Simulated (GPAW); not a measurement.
# XANES of TiSe at the Ti K edge

TiSe, orthorhombic, space group Pnma (No. 62), a = 6.462 Å, b = 3.494 Å and c = 6.222 Å. Nearest to the absorbing atom are six Se at 2.52 to 2.78 Å and two Ti at 2.94 Å. GPAW gave the spectrum, with LDA and dipole transitions into the empty bands. One of the 16 atoms of the repeated cell carries a core hole, and the excited electron sits in the lowest empty state. Each line is drawn as a Gaussian of 0.94 eV full width that widens to 3.5 eV at 25 eV.

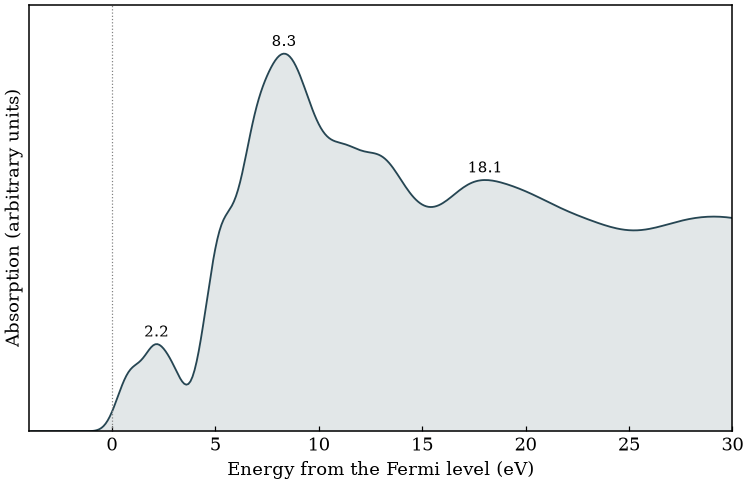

## Questions

1. At what energy does the absorption peak in the range shown?
2. Where does the second highest maximum lie, and how high is it beside the highest?

## Answers

1. 8.3 eV above the Fermi level.
2. At 18.1 eV, with 67 % of the height.

Quadrupole transitions into the 3d states, which add to the pre-edge, are left out. The holes repeat every 7.0 Å, close enough that they may still act on each other.

Values given without a source come from calculations.

Run times and hardware (GPAW, LDA, TiSe, cutoff 430 eV), all on 4 MPI ranks of Arm Neoverse V2, shared host:

| run | atoms | k-mesh | spectrum's k-mesh | empty bands | core hole | wall time |
| --- | --- | --- | --- | --- | --- | --- |
| SCF | 8 | 4×7×4 | – | – | – | 50 s |
| core-level spectrum | 16 | 5×5×5 | 5×5×5 | 210 | XCH | 21 min |
